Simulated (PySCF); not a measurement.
# Ways to converge the SCF of BH⁺, part 2 of 2

PySCF 2.14.0; each run moves one setting of the base script, with the edits that it forces.

**6. Point-group symmetry off**

Edit 4 changes point-group symmetry: on → off.

Input file input.py:

```python
from pyscf import gto, dft, tdscf

mol = gto.M(
    atom='B 0 0 0; H 0 0 1.42',
    basis='sbkjc',
    ecp={'B': 'sbkjc'},
    charge=1,
    spin=1,
    verbose=4,
)
mf = dft.UKS(mol, xc='tpssh')
mf.kernel()
td = tdscf.TDA(mf)
td.nstates = 4
td.kernel()
td.analyze(verbose=3)
mf.dip_moment()
print('orbital energies (hartree):', [e[max(0, n-3):n+3].round(4) for e, n in zip(mf.mo_energy, mol.nelec)])
```

Launch:

```sh
python input.py
```

Output:

```text
PySCF version 2.14.0

[INPUT] verbose = 4
[INPUT] num. atoms = 2
[INPUT] num. electrons = 3
[INPUT] charge = 1
[INPUT] spin (= nelec alpha-beta = 2S) = 1
[INPUT] symmetry False subgroup None
[INPUT] Mole.unit = angstrom
[INPUT] Symbol           X                Y                Z      unit          X                Y                Z       unit  Magmom
[INPUT]  1 B      0.000000000000   0.000000000000   0.000000000000 AA    0.000000000000   0.000000000000   0.000000000000 Bohr   0.0
[INPUT]  2 H      0.000000000000   0.000000000000   1.420000000000 AA    0.000000000000   0.000000000000   2.683411096882 Bohr   0.0

nuclear repulsion = 1.11798002307042
number of shells = 6
number of NR pGTOs = 19
number of NR cGTOs = 10
basis = sbkjc
ecp = {'B': 'sbkjc'}

******** <class 'pyscf.dft.uks.UKS'> ********
method = UKS
initial guess = minao
damping factor = 0
level_shift factor = 0
DIIS = <class 'pyscf.scf.diis.CDIIS'>
diis_start_cycle = 1
diis_space = 8
diis_damp = 0
SCF conv_tol = 1e-09
SCF conv_tol_grad = None
SCF max_cycles = 50
direct_scf = True
direct_scf_tol = 1e-13
number electrons alpha = 2  beta = 1
XC library pyscf.dft.libxc version 7.0.0
    S. Lehtola, C. Steigemann, M. J.T. Oliveira, and M. A.L. Marques.,  SoftwareX 7, 1–5 (2018)
XC functionals = tpssh
    V. N. Staroverov, G. E. Scuseria, J. Tao, and J. P. Perdew.,  J. Chem. Phys. 119, 12129 (2003)
radial grids:
    Treutler-Ahlrichs [JCP 102, 346 (1995); DOI:10.1063/1.469408] (M4) radial grids

becke partition: Becke, JCP 88, 2547 (1988); DOI:10.1063/1.454033
pruning grids: <function nwchem_prune>
grids dens level: 3
symmetrized grids: False
atomic radii adjust function: <function treutler_atomic_radii_adjust>
small_rho_cutoff = 0
Set gradient conv threshold to 3.16228e-05
tot grids = 23856
init E= -2.93653685783849
[... the frontier-level lines of each cycle are left out ...]

cycle= 1 E= -2.8089544930024  delta_E= 0.128  |g|= 0.219  |ddm|= 1.21
cycle= 2 E= -2.86350621241845  delta_E= -0.0546  |g|= 0.0841  |ddm|= 0.657
cycle= 3 E= -2.8722557310492  delta_E= -0.00875  |g|= 0.00884  |ddm|= 0.172
cycle= 4 E= -2.8723813559208  delta_E= -0.000126  |g|= 0.00202  |ddm|= 0.0275
cycle= 5 E= -2.87238874059814  delta_E= -7.38e-06  |g|= 0.000841  |ddm|= 0.0045
cycle= 6 E= -2.87239038320248  delta_E= -1.64e-06  |g|= 0.000179  |ddm|= 0.00269
cycle= 7 E= -2.87239044641802  delta_E= -6.32e-08  |g|= 2.16e-05  |ddm|= 0.000588
cycle= 8 E= -2.87239044735855  delta_E= -9.41e-10  |g|= 1.51e-06  |ddm|= 7.7e-05
Extra cycle  E= -2.8723904473608  delta_E= -2.25e-12  |g|= 5.03e-07  |ddm|= 2.97e-06
converged SCF energy = -2.8723904473608  <S^2> = 0.76074723  2S+1 = 2.0107185

******** <class 'pyscf.tdscf.uks.TDA'> for <class 'pyscf.dft.uks.UKS'> ********
nstates = 4
deg_eia_thresh = 1.000e-03
wfnsym = None
conv_tol = 1e-05
eigh lindep = 1e-12
eigh level_shift = 0
eigh max_cycle = 100

Excitation energies (eV)
[4.02956932 4.02956932 7.45238223 7.69070924]

** Excitation energies and oscillator strengths **
Excited State   1:      4.02957 eV    307.69 nm  f=0.0157
Excited State   2:      4.02957 eV    307.69 nm  f=0.0157
Excited State   3:      7.45238 eV    166.37 nm  f=0.0735
Excited State   4:      7.69071 eV    161.21 nm  f=0.0001

WARN: System has nonzero charge 1; the dipole moment is origin-dependent.
Location of origin: [0. 0. 0.]

Dipole moment(X, Y, Z, Debye): -0.00000, -0.00000,  1.48185
orbital energies (hartree): [array([-0.8051, -0.6378, -0.4246, -0.4246, -0.1872]), array([-0.7782, -0.4782, -0.3611, -0.3611])]
```

It took 2 s on 1 thread, shared host.

This run: E(SCF) = -2.872390 Eh (no change), 8 cycles, ⟨S²⟩ = 0.761, excitations 4.03, 4.03, 7.45, 7.69 eV.

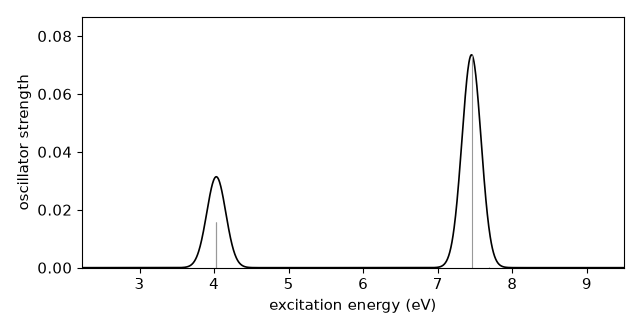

Spectrum from the printed roots. Lines are broadened to a width of 0.30 eV (Gaussian).

**7. Convergence threshold 1e-13 hartree**

Edit 5 changes convergence threshold: default → 1e-13 hartree.

Input file input.py:

```python
from pyscf import gto, dft, tdscf

mol = gto.M(
    atom='B 0 0 0; H 0 0 1.42',
    basis='sbkjc',
    ecp={'B': 'sbkjc'},
    charge=1,
    spin=1,
    symmetry=True,
    verbose=4,
)
mf = dft.UKS(mol, xc='tpssh')
mf.conv_tol = 1e-13
mf.kernel()
td = tdscf.TDA(mf)
td.nstates = 4
td.kernel()
td.analyze(verbose=3)
mf.dip_moment()
print('orbital energies (hartree):', [e[max(0, n-3):n+3].round(4) for e, n in zip(mf.mo_energy, mol.nelec)])
```

Launch:

```sh
python input.py
```

Output:

```text
[lines on the frontier levels of each cycle are left out]
PySCF version 2.14.0

[INPUT] verbose = 4
[INPUT] num. atoms = 2
[INPUT] num. electrons = 3
[INPUT] charge = 1
[INPUT] spin (= nelec alpha-beta = 2S) = 1
[INPUT] symmetry True subgroup None
[INPUT] Mole.unit = angstrom
[INPUT] Symbol           X                Y                Z      unit          X                Y                Z       unit  Magmom
[INPUT]  1 B      0.000000000000   0.000000000000   0.000000000000 AA    0.000000000000   0.000000000000   0.000000000000 Bohr   0.0
[INPUT]  2 H      0.000000000000   0.000000000000   1.420000000000 AA    0.000000000000   0.000000000000   2.683411096882 Bohr   0.0

nuclear repulsion = 1.11798002307042
point group symmetry = Coov
symmetry origin: [0.         0.         0.44723518]
symmetry axis x: [1. 0. 0.]
symmetry axis y: [0. 1. 0.]
symmetry axis z: [0. 0. 1.]
num. orbitals of irrep A1 = 6
num. orbitals of irrep E1x = 2
num. orbitals of irrep E1y = 2
number of shells = 6
number of NR pGTOs = 19
number of NR cGTOs = 10
basis = sbkjc
ecp = {'B': 'sbkjc'}

******** <class 'pyscf.dft.uks_symm.SymAdaptedUKS'> ********
method = SymAdaptedUKS
initial guess = minao
damping factor = 0
level_shift factor = 0
DIIS = <class 'pyscf.scf.diis.CDIIS'>
diis_start_cycle = 1
diis_space = 8
diis_damp = 0
SCF conv_tol = 1e-13
SCF conv_tol_grad = None
SCF max_cycles = 50
direct_scf = True
direct_scf_tol = 1e-13
number electrons alpha = 2  beta = 1
XC library pyscf.dft.libxc version 7.0.0
    S. Lehtola, C. Steigemann, M. J.T. Oliveira, and M. A.L. Marques.,  SoftwareX 7, 1–5 (2018)
XC functionals = tpssh
    V. N. Staroverov, G. E. Scuseria, J. Tao, and J. P. Perdew.,  J. Chem. Phys. 119, 12129 (2003)
radial grids:
    Treutler-Ahlrichs [JCP 102, 346 (1995); DOI:10.1063/1.469408] (M4) radial grids

becke partition: Becke, JCP 88, 2547 (1988); DOI:10.1063/1.454033
pruning grids: <function nwchem_prune>
grids dens level: 3
symmetrized grids: True
atomic radii adjust function: <function treutler_atomic_radii_adjust>
small_rho_cutoff = 0
Freeze 0 electrons in irreps []
    3 free electrons in irreps A1 E1x E1y
Set gradient conv threshold to 3.16228e-07
tot grids = 23856
init E= -2.93653685783849

cycle= 1 E= -2.8089544930024  delta_E= 0.128  |g|= 0.219  |ddm|= 1.21
cycle= 2 E= -2.86350621241845  delta_E= -0.0546  |g|= 0.0841  |ddm|= 0.657
cycle= 3 E= -2.8722557310492  delta_E= -0.00875  |g|= 0.00884  |ddm|= 0.172
cycle= 4 E= -2.8723813559208  delta_E= -0.000126  |g|= 0.00202  |ddm|= 0.0275
cycle= 5 E= -2.87238874059814  delta_E= -7.38e-06  |g|= 0.000841  |ddm|= 0.0045
cycle= 6 E= -2.87239038320248  delta_E= -1.64e-06  |g|= 0.000179  |ddm|= 0.00269
cycle= 7 E= -2.87239044641802  delta_E= -6.32e-08  |g|= 2.16e-05  |ddm|= 0.000588
cycle= 8 E= -2.87239044735855  delta_E= -9.41e-10  |g|= 1.51e-06  |ddm|= 7.7e-05
cycle= 9 E= -2.87239044736117  delta_E= -2.63e-12  |g|= 6.99e-08  |ddm|= 2.9e-06
cycle= 10 E= -2.87239044736118  delta_E= -8.88e-15  |g|= 9.1e-10  |ddm|= 1.55e-07
Extra cycle  E= -2.87239044736118  delta_E= -8.88e-16  |g|= 1.81e-10  |ddm|= 2.78e-09
converged SCF energy = -2.87239044736118  <S^2> = 0.7607471  2S+1 = 2.0107184

******** <class 'pyscf.tdscf.uks.TDA'> for <class 'pyscf.dft.uks_symm.SymAdaptedUKS'> ********
nstates = 4
deg_eia_thresh = 1.000e-03
wfnsym = None
conv_tol = 1e-05
eigh lindep = 1e-12
eigh level_shift = 0
eigh max_cycle = 100

Excitation energies (eV)
[4.02955944 4.02955944 7.45237345 7.69069376]

** Excitation energies and oscillator strengths **
Excited State   1:  E1x      4.02956 eV    307.69 nm  f=0.0157
Excited State   2:  E1y      4.02956 eV    307.69 nm  f=0.0157
Excited State   3:   A1      7.45237 eV    166.37 nm  f=0.0735
Excited State   4:  E1x      7.69069 eV    161.21 nm  f=0.0001

WARN: System has nonzero charge 1; the dipole moment is origin-dependent.
Location of origin: [0. 0. 0.]

Dipole moment(X, Y, Z, Debye):  0.00000,  0.00000,  1.48186
orbital energies (hartree): [array([-0.8051, -0.6378, -0.4246, -0.4246, -0.1872]), array([-0.7782, -0.4782, -0.3611, -0.3611])]
```

Wall time 2.1 s (1 thread, shared host).

Result: E(SCF) = -2.872390 Eh (no change), 10 cycles, ⟨S²⟩ = 0.761, excitations 4.03, 4.03, 7.45, 7.69 eV.

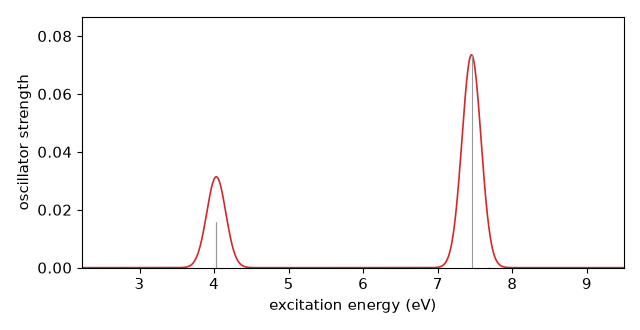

Spectrum from the printed roots. Lines are broadened to a width of 0.30 eV (Gaussian).

**8. All runs together**

What follows sums up all 2 parts.

| run | E(SCF) (hartree) | from base (eV) | cycles | gap, α spin (eV) | after the SCF |
| --- | --- | --- | --- | --- | --- |
| base | -2.872390 | 0 | 8 | 5.80 | lowest root found 4.03 eV |
| DIIS space off | -2.872390 | 0.0000 | 14 | 5.80 | lowest root found 4.03 eV |
| damping 0.5 | -2.872390 | 0.0000 | 16 | 5.80 | lowest root found 4.03 eV |
| convergence threshold 1e-16 hartree | -2.872390 | 0.0000 | 16 | 5.80 | lowest root found 4.03 eV |
| point-group symmetry off | -2.872390 | 0.0000 | 8 | 5.80 | lowest root found 4.03 eV |
| convergence threshold 1e-13 hartree | -2.872390 | 0.0000 | 10 | 5.80 | lowest root found 4.03 eV |

Wall time on 1 thread, shared host, start-up included: base 2 s; DIIS space off 2.3 s; damping 0.5 2.5 s; convergence threshold 1e-16 hartree 2.4 s; point-group symmetry off 2 s; convergence threshold 1e-13 hartree 2.1 s.

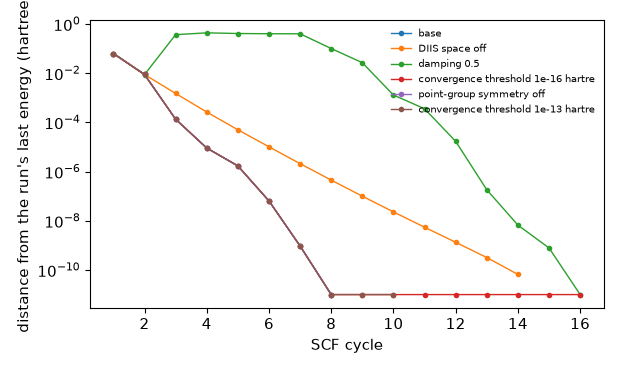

How each run approaches its own final energy.

In words: The SCF energy stays the same, to the digits that matter, with DIIS space off or damping 0.5 or convergence threshold 1e-16 hartree or point-group symmetry off or convergence threshold 1e-13 hartree. The base needs 8 cycles and the run with damping 0.5 needs 16.
